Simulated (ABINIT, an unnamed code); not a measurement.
## CsH (Fm-3m): the gap against temperature

How much does zero-point motion change the gap of CsH (Fm-3m)?

Calculated with ABINIT 10.8.3; DFT LDA, scalar-relativistic, plane waves, PseudoDojo norm-conserving pseudopotentials.

The database entry behind the starting cell differs from later determinations by our own check (0.1 to 0.3 % short, probably kX units), so it need not match the best structure at ambient conditions.

## Step 1: The starting structure

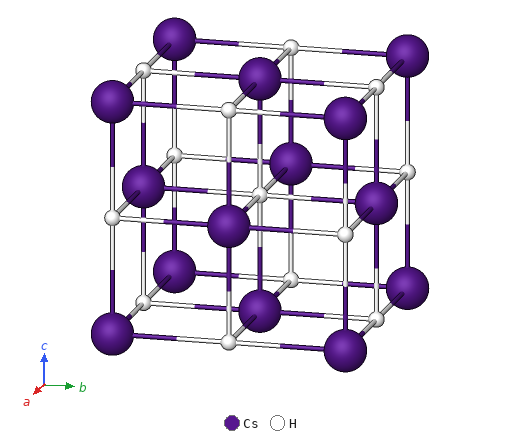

Start, viewed slightly off an axis; caesium purple, hydrogen white. This picture shows the conventional cell, with its axes. Some periodic images of atoms are drawn too.

## Step 2: Relaxation

The harmonic expansion starts where the forces on the atoms vanish, and stress shifts the frequencies, so cell and atoms are relaxed with tight thresholds.

The starting cell comes from a relaxation made beforehand in the unnamed code (LDA, PseudoDojo NC).

File relax.abi:

```
# relaxation
ionmov 2
optcell 2
ecutsm 0.5
dilatmx 1.08
ntime 40
tolmxf 1.0d-05
tolvrs 1.0d-14
prtwf 0
prtden 0
chksymtnons 0

# basis, mesh and filling
ecut 31.0
ngkpt 6 6 6
nshiftk 1
shiftk 0.0 0.0 0.0
istwfk *1
occopt 1
nband 5
nstep 100
diemac 9.0
prtebands 0
prtgsr 0
useylm 1

# cell and atoms
acell 8.151201744 8.151201744 8.151201744
rprim 
    -0.7071067812 0.0 0.7071067812
    0.0 0.7071067812 0.7071067812
    -0.7071067812 0.7071067812 0.0
ntypat 2
znucl 55 1
natom 2
typat 1 2
xred 
    0.0 0.0 0.0
    0.5 0.5 0.5
pp_dirpath "./pseudo"
pseudos "Cs.upf, H.upf"
```

The run is started by

```
$ OMP_NUM_THREADS=1 mpirun -n 2 abinit relax.abi > relax.log
```

Numbers of over 12 decimals in the logs are rounded to 6 here.

relax.abo, the main output file:

```text
[banners, grids, parts of the stress and lines that vanish by symmetry left out]
- input  file    -> relax.abi
- output file    -> relax.abo
- root for input  files -> relaxi
[...]
Symmetries : space group Fm -3 m (#225); Bravais cF (face-center cubic)
[...]
mpw =        3996          nfft =      110592          nkpt =          16
[...]
== DATASET  1 ==================================================================
[...]
cutoff_energies: {ecut:  31.0, pawecutdg:  -1.0, }
[...]
ETOT  1  -23.991222069496    -2.399E+01 3.428E-02 2.064E+02
 ETOT  2  -24.028188999943    -3.697E-02 1.309E-05 1.451E+00
 ETOT  3  -24.028245225825    -5.623E-05 1.689E-06 8.454E-02
 ETOT  4  -24.028248971885    -3.746E-06 2.231E-07 2.675E-04
 ETOT  5  -24.028249039540    -6.766E-08 1.074E-08 1.056E-04
[...]
At SCF step   13       vres2   =  9.52E-16 < tolvrs=  1.00E-14 =>converged.
[...]
sigma(1 1)=  1.05716543E-06  sigma(3 2)=  0.00000000E+00
  sigma(2 2)=  1.05716543E-06  sigma(3 1)=  0.00000000E+00
  sigma(3 3)=  1.05716543E-06  sigma(2 1)=  0.00000000E+00
[...]
convergence: {deltae:  1.091E-12, res2:  9.519E-16, residm:  1.154E-17, diffor: null, }
etotal    :  -2.40282491E+01
[...]
ETOT  1  -24.028249086310    -2.403E+01 1.982E-09 6.055E-05
[...]
At SCF step    7       vres2   =  3.19E-15 < tolvrs=  1.00E-14 =>converged.
[...]
sigma(1 1)=  1.01817932E-06  sigma(3 2)=  0.00000000E+00
  sigma(2 2)=  1.01817932E-06  sigma(3 1)=  0.00000000E+00
  sigma(3 3)=  1.01817932E-06  sigma(2 1)=  0.00000000E+00
[...]
convergence: {deltae: -2.345E-13, res2:  3.185E-15, residm:  1.646E-17, diffor: null, }
etotal    :  -2.40282491E+01
[...]
ETOT  1  -24.028247316586    -2.403E+01 1.532E-02 4.090E-02
[...]
ETOT  9  -24.028249573648    -7.638E-13 4.796E-15 1.308E-13
 ETOT 10  -24.028249573648    -4.832E-13 2.599E-14 5.208E-16
 At SCF step   10       vres2   =  5.21E-16 < tolvrs=  1.00E-14 =>converged.
[...]
sigma(1 1)=  4.60513412E-09  sigma(3 2)=  0.00000000E+00
  sigma(2 2)=  4.60513412E-09  sigma(3 1)=  0.00000000E+00
  sigma(3 3)=  4.60513412E-09  sigma(2 1)=  0.00000000E+00
[...]
convergence: {deltae: -4.832E-13, res2:  5.208E-16, residm:  2.599E-14, diffor: null, }
etotal    :  -2.40282496E+01
[...]
At Broyd/MD step   3, gradients are converged :
[...]
sigma(1 1)=  4.60513412E-09  sigma(3 2)=  0.00000000E+00
  sigma(2 2)=  4.60513412E-09  sigma(3 1)=  0.00000000E+00
  sigma(3 3)=  4.60513412E-09  sigma(2 1)=  0.00000000E+00
[...]
- sigma(1 1)=  1.35487723E-04  sigma(3 2)=  0.00000000E+00
- sigma(2 2)=  1.35487723E-04  sigma(3 1)=  0.00000000E+00
- sigma(3 3)=  1.35487723E-04  sigma(2 1)=  0.00000000E+00
[...]
fcart     -0.0000000000E+00 -0.0000000000E+00 -0.0000000000E+00
           strten      4.6051341184E-09  4.6051341187E-09  4.6051341184E-09
================================================================================

[key lines of the parts left out:]
pressure_GPa:  -1.3549E-04
Total energy (etotal) [Ha]= -2.40282495736481E+01
```

Wall time 28 s (2 MPI ranks of Arm Neoverse N1, shared host).

Little changed from the start: no atom moved by 0.005 Å and no cell edge by 0.1 %.

Numbers from this step:

```
volume per atom : 28.30 Å³
pressure        : -1.35e-4 GPa
```

The volume changes by -0.3 % from the cell with which this run began.

## Step 3: Ground state

First-order wavefunctions inherit every error of the ground state, hence the very tight tolvrs.

File gs.abi:

```
# ground state
tolvrs 1.0d-16
prtden 1
prtwf 1
prtpot 1

# basis, mesh and filling
ecut 31.0
ngkpt 6 6 6
nshiftk 1
shiftk 0.0 0.0 0.0
istwfk *1
occopt 1
nband 5
nstep 100
diemac 9.0
prtebands 0
prtgsr 0
useylm 1

# cell and atoms
acell 8.144209105 8.144209105 8.144209105
rprim 
    -0.7071067812 0.0 0.7071067812
    0.0 0.7071067812 0.7071067812
    -0.7071067812 0.7071067812 0.0
ntypat 2
znucl 55 1
natom 2
typat 1 2
xred 
    0.0 0.0 0.0
    0.5 0.5 0.5
pp_dirpath "./pseudo"
pseudos "Cs.upf, H.upf"
```

The run is started by

```
$ OMP_NUM_THREADS=1 mpirun -n 2 abinit gs.abi > gs.log
```

gs.abo, the main output file:

```text
[banners, grids, parts of the stress and lines that vanish by symmetry left out]
- input  file    -> gs.abi
- output file    -> gs.abo
- root for input  files -> gsi
[...]
Symmetries : space group Fm -3 m (#225); Bravais cF (face-center cubic)
[...]
mpw =        3173          nfft =       91125          nkpt =          16
[...]
== DATASET  1 ==================================================================
[...]
cutoff_energies: {ecut:  31.0, pawecutdg:  -1.0, }
[...]
ETOT  1  -24.002648523766    -2.400E+01 1.022E-02 2.340E+02
 ETOT  2  -24.027535387478    -2.489E-02 1.601E-05 3.887E+00
 ETOT  3  -24.028237743663    -7.024E-04 1.006E-05 2.205E-01
 ETOT  4  -24.028253538995    -1.580E-05 6.760E-07 1.790E-04
 ETOT  5  -24.028253596367    -5.737E-08 3.025E-08 3.623E-05
[...]
ETOT 13  -24.028253600951    -3.659E-13 6.091E-18 4.369E-15
 ETOT 14  -24.028253600950     9.379E-13 1.009E-18 4.830E-18
 At SCF step   14       vres2   =  4.83E-18 < tolvrs=  1.00E-16 =>converged.
[...]
sigma(1 1)=  9.64263474E-07  sigma(3 2)=  0.00000000E+00
  sigma(2 2)=  9.64263474E-07  sigma(3 1)=  0.00000000E+00
  sigma(3 3)=  9.64263474E-07  sigma(2 1)=  0.00000000E+00
[...]
convergence: {deltae:  9.379E-13, res2:  4.830E-18, residm:  1.009E-18, diffor: null, }
etotal    :  -2.40282536E+01
[...]
sigma(1 1)=  9.64263474E-07  sigma(3 2)=  0.00000000E+00
  sigma(2 2)=  9.64263474E-07  sigma(3 1)=  0.00000000E+00
  sigma(3 3)=  9.64263474E-07  sigma(2 1)=  0.00000000E+00
[...]
- sigma(1 1)=  2.83696109E-02  sigma(3 2)=  0.00000000E+00
- sigma(2 2)=  2.83696109E-02  sigma(3 1)=  0.00000000E+00
- sigma(3 3)=  2.83696109E-02  sigma(2 1)=  0.00000000E+00
[...]
fcart     -0.0000000000E+00 -0.0000000000E+00 -0.0000000000E+00
           strten      9.6426347384E-07  9.6426347384E-07  9.6426347384E-07
================================================================================

[key lines of the parts left out:]
pressure_GPa:  -2.8370E-02
```

Elapsed: 15 s, on 2 MPI ranks; 30 s of CPU time.

This step gave:

- pressure: -0.02837 GPa

The cell stands at -0.028 GPa, close enough for phonons.

## Step 4: The gap at rest

Empty bands on the ground state's density check that the gap assumed so far is there in this cell.

File gap.abi:

```
# empty bands on the ground state's density
iscf -2
getden_filepath "gso_DEN"
tolwfr 1.0d-12
nbdbuf 2
prtwf 0

# basis, mesh and filling
ecut 31.0
ngkpt 6 6 6
nshiftk 1
shiftk 0.0 0.0 0.0
istwfk *1
occopt 1
nband 9
nstep 100
diemac 9.0
prtebands 0
prtgsr 0
useylm 1

# cell and atoms
acell 8.144209105 8.144209105 8.144209105
rprim 
    -0.7071067812 0.0 0.7071067812
    0.0 0.7071067812 0.7071067812
    -0.7071067812 0.7071067812 0.0
ntypat 2
znucl 55 1
natom 2
typat 1 2
xred 
    0.0 0.0 0.0
    0.5 0.5 0.5
pp_dirpath "./pseudo"
pseudos "Cs.upf, H.upf"
```

The run is started by

```
$ OMP_NUM_THREADS=1 mpirun -n 2 abinit gap.abi > gap.log
```

gap.abo, the main output file:

```text
[banners, grids, parts of the stress and lines that vanish by symmetry left out]
- input  file    -> gap.abi
- output file    -> gap.abo
- root for input  files -> gapi
[...]
Symmetries : space group Fm -3 m (#225); Bravais cF (face-center cubic)
[...]
mpw =        3173          nfft =       91125          nkpt =          16
[...]
== DATASET  1 ==================================================================
[...]
cutoff_energies: {ecut:  31.0, pawecutdg:  -1.0, }
[...]
-outvars: echo values of variables after computation
            acell      8.1442091050E+00  8.1442091050E+00  8.1442091050E+00 Bohr
================================================================================
```

Run time: 15 s. Hardware: 2 MPI ranks.

This step gave:

```
gap on the k-mesh : 1.752 eV
```

In this cell the gap on the mesh is 1.8 eV, direct, so fixed occupations hold.

## Step 5: Linear response at Γ

The derivative of the wavefunctions by k comes first, since the response to a field is built on it; then the field and the displacements that symmetry doesn't supply are solved at q = 0.

It reads the wavefunctions written in step 3.

File dfpt_gamma.abi:

```
ndtset 2

# common to the responses
getwfk_filepath "gso_WFK"
kptopt 2
nqpt 1
qpt 0.0 0.0 0.0
asr 0
chneut 0

# d/dk
rfelfd1 2
rfdir1 1 1 1
iscf1 -3
tolwfr1 1.0d-20

# displacements, field
rfphon2 1
rfatpol2 1 2
rfdir2 1 1 1
rfelfd2 3
getddk2 1
tolvrs2 1.0d-10
prtwf2 0
prtpot2 1

# basis, mesh and filling
ecut 31.0
ngkpt 6 6 6
nshiftk 1
shiftk 0.0 0.0 0.0
istwfk *1
occopt 1
nband 5
nstep 100
diemac 9.0
prtebands 0
prtgsr 0
useylm 1

# cell and atoms
acell 8.144209105 8.144209105 8.144209105
rprim 
    -0.7071067812 0.0 0.7071067812
    0.0 0.7071067812 0.7071067812
    -0.7071067812 0.7071067812 0.0
ntypat 2
znucl 55 1
natom 2
typat 1 2
xred 
    0.0 0.0 0.0
    0.5 0.5 0.5
pp_dirpath "./pseudo"
pseudos "Cs.upf, H.upf"
```

The run is started by

```
$ OMP_NUM_THREADS=1 mpirun -n 2 abinit dfpt_gamma.abi > dfpt_gamma.log
```

dfpt_gamma.abo, the main output file:

```text
[banners, grids, parts of the stress and lines that vanish by symmetry left out]
- input  file    -> dfpt_gamma.abi
- output file    -> dfpt_gamma.abo
- root for input  files -> dfpt_gammai
[...]
DATASET    1 : space group Fm -3 m (#225); Bravais cF (face-center cubic)
[...]
nfft =       91125          nkpt =         112
[...]
DATASET    2 : space group Fm -3 m (#225); Bravais cF (face-center cubic)
[...]
nfft =       91125          nkpt =         112
[...]
== DATASET  1 ==================================================================
[...]
cutoff_energies: {ecut:  31.0, pawecutdg:  -1.0, }
[...]
-  1.00000   1.00000  180309                  znucl, zion, pspdat
[...]
Perturbation : derivative vs k along direction   1
[...]
-ETOT  1  -10.150782731052     -1.015E+01 8.485E-02 0.000E+00
 ETOT  2  -10.156737624269     -5.955E-03 4.838E-04 0.000E+00
 ETOT  3  -10.156895422856     -1.578E-04 2.669E-05 0.000E+00
 ETOT  4  -10.156902068621     -6.646E-06 1.421E-06 0.000E+00
 ETOT  5  -10.156902404435     -3.358E-07 1.143E-07 0.000E+00
[...]
At SCF step   17   max residual=  9.97E-21 < tolwfr=  1.00E-20 =>converged.
[...]
Perturbation : derivative vs k along direction   2
[...]
-ETOT  1  -10.150791529369     -1.015E+01 8.485E-02 0.000E+00
[...]
At SCF step   17   max residual=  9.97E-21 < tolwfr=  1.00E-20 =>converged.
[...]
Perturbation : derivative vs k along direction   3
[...]
-ETOT  1  -10.150782732165     -1.015E+01 8.485E-02 0.000E+00
[...]
At SCF step   17   max residual=  9.97E-21 < tolwfr=  1.00E-20 =>converged.
[...]
1        1       1.9531870494    0.0000000000
     1        2      -0.9765935247   -0.0000000000
     1        3      -0.9765935247    0.0000000000
     2        1      -0.9765935247   -0.0000000000
     2        2       1.9531870494    0.0000000000
     2        3       0.9765935247    0.0000000000
     3        1      -0.9765935247    0.0000000000
     3        2       0.9765935247    0.0000000000
     3        3       1.9531870495   -0.0000000000
[...]
== DATASET  2 ==================================================================
[...]
cutoff_energies: {ecut:  31.0, pawecutdg:  -1.0, }
[...]
Perturbation : displacement of atom   1   along direction   1
[...]
-ETOT  1  0.862245     -6.195E+02 3.075E+00 5.048E+01
[...]
At SCF step   10       vres2   =  6.75E-12 < tolvrs=  1.00E-10 =>converged.
[...]
Perturbation : displacement of atom   2   along direction   1
[...]
-ETOT  1  0.774922     -6.263E+01 2.691E-01 1.348E+03
[...]
At SCF step   10       vres2   =  5.14E-11 < tolvrs=  1.00E-10 =>converged.
[...]
Perturbation : homogeneous electric field along direction   1
[...]
-ETOT  1  -66.678599766045     -6.668E+01 5.731E+00 1.967E+04
[...]
ETOT 10  -71.754220273941     -1.663E-10 1.779E-11 2.169E-09
 ETOT 11  -71.754220273951     -9.820E-12 1.287E-12 1.780E-11
 At SCF step   11       vres2   =  1.78E-11 < tolvrs=  1.00E-10 =>converged.
[...]
Dielectric tensor, in cartesian coordinates,
[...]
1    4   1    4         3.6440666493        -0.0000000000
   1    4   2    4         0.0000000000        -0.0000000000
   1    4   3    4         0.0000000000        -0.0000000000
   2    4   1    4         0.0000000000        -0.0000000000
   2    4   2    4         3.6440666493        -0.0000000000
   2    4   3    4        -0.0000000000        -0.0000000000
   3    4   1    4         0.0000000000        -0.0000000000
   3    4   2    4        -0.0000000000        -0.0000000000
   3    4   3    4         3.6440666493        -0.0000000000
  Effective charges, in cartesian coordinates,
[...]
1    1   1    4         1.1548541028         0.0000000000
   2    1   1    4         0.0000000000         0.0000000000
   3    1   1    4        -0.0000000000         0.0000000000
   1    2   1    4        -1.1589952747         0.0000000000
   2    2   1    4         0.0000000000         0.0000000000
[...]
Effective charges, in cartesian coordinates,
[...]
2    4   1    2         0.0000000000         0.0000000000
   3    4   1    2         0.0000000000         0.0000000000
   1    4   2    2         0.0000000000         0.0000000000
   2    4   2    2        -1.1589952949         0.0000000000
   3    4   2    2         0.0000000000         0.0000000000
   1    4   3    2        -0.0000000000         0.0000000000
   2    4   3    2         0.0000000000         0.0000000000
   3    4   3    2        -1.1589952949         0.0000000000
  Phonon wavevector (reduced coordinates) :  0.00000  0.00000  0.00000
 Phonon energies in Hartree :
[...]
Phonon frequencies in cm-1    :
-  7.755436E-02  7.755492E-02  7.755663E-02  4.521943E+02  4.521943E+02
-  4.521943E+02
  Phonon at Gamma, with non-analyticity in the
[...]
Phonon energies in Hartree :
[...]
Phonon frequencies in cm-1    :
-  7.755436E-02  7.755492E-02  1.338653E-01  4.521943E+02  4.521943E+02
-  7.244320E+02
  Phonon at Gamma, with non-analyticity in the
[...]
Phonon energies in Hartree :
[...]
Phonon frequencies in cm-1    :
-  7.755436E-02  7.755663E-02  1.338644E-01  4.521943E+02  4.521943E+02
-  7.244320E+02
  Phonon at Gamma, with non-analyticity in the
[...]
Phonon energies in Hartree :
[...]
Phonon frequencies in cm-1    :
-  7.755492E-02  7.755663E-02  1.338640E-01  4.521943E+02  4.521943E+02
-  7.244320E+02
[...]
fcart2     0.0000000000E+00  0.0000000000E+00  0.0000000000E+00
           strten2     0.0000000000E+00  0.0000000000E+00  0.0000000000E+00
================================================================================
```

The job ended after 6.3 min (2 MPI ranks; 13 min of CPU time).

Numbers from this step:

```
miss of the charge sum rule                                       : 0.004141 e
largest acoustic frequency at the zone centre before the sum rule : 0.08 cm⁻¹
highest optical zone-centre mode (no LO-TO term)                  : 452.2 cm⁻¹
lowest optical zone-centre mode                                   : 452.2 cm⁻¹
mean high-frequency dielectric constant                           : 3.644
largest Born charge in size (third of the trace)                  : 1.159 e
```

Born charge (rows field, columns displacement), before the sum rule (e), principal values of the symmetric part by kind of site:

```
atom  atoms with these values    low  middle   high   mean
 Cs1                        1   1.15    1.15   1.15   1.15
  H2                        1  -1.16   -1.16  -1.16  -1.16
```

In full for Cs1:

```
1.15 0.00 0.00
0.00 1.15 0.00
0.00 0.00 1.15
```

High-frequency dielectric tensor:

```
3.64 0.00 0.00
0.00 3.64 0.00
0.00 0.00 3.64
```

The acoustic modes at Γ come out as far as 0.1 cm⁻¹ from zero, where they should vanish, a small numerical error; the Born charges miss their sum rule by 0.0041 e, which is good.

## Step 6: Phonons on a q mesh

Linear response treats each wavevector of the 2×2×2 mesh in the unit cell; the first-order potentials are kept for the electron-phonon matrix elements.

File dfpt_q.abi:

```
ndtset 2

# wavevectors
qpt1 0.5 0.0 0.0
qpt2 0.5 0.5 0.0

# displacements
getwfk_filepath "gso_WFK"
getwfq_filepath "gso_WFK"
kptopt 3
nqpt 1
rfphon 1
rfatpol 1 2
rfdir 1 1 1
tolvrs 1.0d-10
prtwf 0
prtpot 1

# basis, mesh and filling
ecut 31.0
ngkpt 6 6 6
nshiftk 1
shiftk 0.0 0.0 0.0
istwfk *1
occopt 1
nband 5
nstep 100
diemac 9.0
prtebands 0
prtgsr 0
useylm 1

# cell and atoms
acell 8.144209105 8.144209105 8.144209105
rprim 
    -0.7071067812 0.0 0.7071067812
    0.0 0.7071067812 0.7071067812
    -0.7071067812 0.7071067812 0.0
ntypat 2
znucl 55 1
natom 2
typat 1 2
xred 
    0.0 0.0 0.0
    0.5 0.5 0.5
pp_dirpath "./pseudo"
pseudos "Cs.upf, H.upf"
```

The run is started by

```
$ OMP_NUM_THREADS=1 mpirun -n 2 abinit dfpt_q.abi > dfpt_q.log
```

dfpt_q.abo, the main output file:

```text
[banners, grids, parts of the stress and lines that vanish by symmetry left out]
- input  file    -> dfpt_q.abi
- output file    -> dfpt_q.abo
- root for input  files -> dfpt_qi
[...]
DATASET    1 : space group Fm -3 m (#225); Bravais cF (face-center cubic)
[...]
nfft =       91125          nkpt =         216
[...]
DATASET    2 : space group Fm -3 m (#225); Bravais cF (face-center cubic)
[...]
nfft =       91125          nkpt =         216
[...]
== DATASET  1 ==================================================================
[...]
cutoff_energies: {ecut:  31.0, pawecutdg:  -1.0, }
[...]
Perturbation : displacement of atom   1   along direction   1
[...]
-ETOT  1   1.518768     -7.286E+02 3.079E+00 1.752E+03
 ETOT  2   1.115798     -4.030E-01 6.894E-03 3.855E+01
 ETOT  3   1.111042     -4.756E-03 2.577E-04 6.605E+01
 ETOT  4   1.107724     -3.318E-03 2.460E-05 1.628E-01
 ETOT  5   1.107696     -2.779E-05 2.864E-06 1.159E-01
[...]
At SCF step   12       vres2   =  3.76E-11 < tolvrs=  1.00E-10 =>converged.
[...]
Perturbation : displacement of atom   1   along direction   2
[...]
-ETOT  1  0.926261     -6.275E+02 3.083E+00 2.234E+01
[...]
At SCF step   10       vres2   =  1.87E-11 < tolvrs=  1.00E-10 =>converged.
[...]
Perturbation : displacement of atom   2   along direction   1
[...]
-ETOT  1   2.324073     -6.244E+01 5.086E-01 2.035E+04
[...]
At SCF step   12       vres2   =  4.38E-12 < tolvrs=  1.00E-10 =>converged.
[...]
Perturbation : displacement of atom   2   along direction   2
[...]
-ETOT  1   1.125193     -6.238E+01 5.014E-01 1.820E+03
[...]
At SCF step   11       vres2   =  8.81E-13 < tolvrs=  1.00E-10 =>converged.
[...]
Phonon wavevector (reduced coordinates) :  0.50000  0.00000  0.00000
 Phonon energies in Hartree :
[...]
Phonon frequencies in cm-1    :
-  4.180451E+01  4.180451E+01  6.408380E+01  5.672322E+02  5.672322E+02
-  7.396427E+02
[...]
== DATASET  2 ==================================================================
[...]
cutoff_energies: {ecut:  31.0, pawecutdg:  -1.0, }
[...]
Perturbation : displacement of atom   1   along direction   1
[...]
-ETOT  1   1.358518     -6.931E+02 3.081E+00 6.162E+02
[...]
At SCF step   10       vres2   =  8.51E-11 < tolvrs=  1.00E-10 =>converged.
[...]
Perturbation : displacement of atom   2   along direction   1
[...]
-ETOT  1   1.289386     -6.303E+01 2.658E-01 7.263E+03
[...]
ETOT 11  0.619538     -5.315E-12 1.956E-13 1.504E-10
 ETOT 12  0.619538      4.121E-12 1.464E-14 4.100E-12
 At SCF step   12       vres2   =  4.10E-12 < tolvrs=  1.00E-10 =>converged.
[...]
Phonon wavevector (reduced coordinates) :  0.50000  0.50000  0.00000
 Phonon energies in Hartree :
[...]
Phonon frequencies in cm-1    :
-  2.743469E+01  2.743469E+01  5.726984E+01  4.716771E+02  4.716771E+02
-  5.189685E+02
[...]
strten1     0.0000000000E+00  0.0000000000E+00  0.0000000000E+00
           strten2     0.0000000000E+00  0.0000000000E+00  0.0000000000E+00
================================================================================
```

It took 11 min on 2 MPI ranks.

Read from the output:

```yaml
lowest_mode_on_the_q_mesh_acoustic_ones_at_the_zone_centre_apart: 27.43 cm⁻¹
```

Frequencies (cm⁻¹) before the sum rule at the irreducible wavevectors but Γ, which is solved apart; negative means imaginary. Frequencies by wavevector:

```
q (fractions)  star  mode 1  mode 2  mode 3  mode 4  mode 5  mode 6
      0.5 0 0     4    41.8    41.8   64.08   567.2   567.2   739.6
    0.5 0.5 0     3   27.43   27.43   57.27   471.7   471.7     519
```

(Continued in part 2 of 5.)

[Host names and launcher messages were left out of these logs when they were recorded.]

[Logs are printed without paths, hosts, clocks, repeated set-up lines and the standing remarks that a program may print on its own settings, such as how far it seeks lower states.]

[Hosts, paths, dates, database ids (printed as entryN), source tags and the programs' standing remarks are cut or masked in the printed files.]
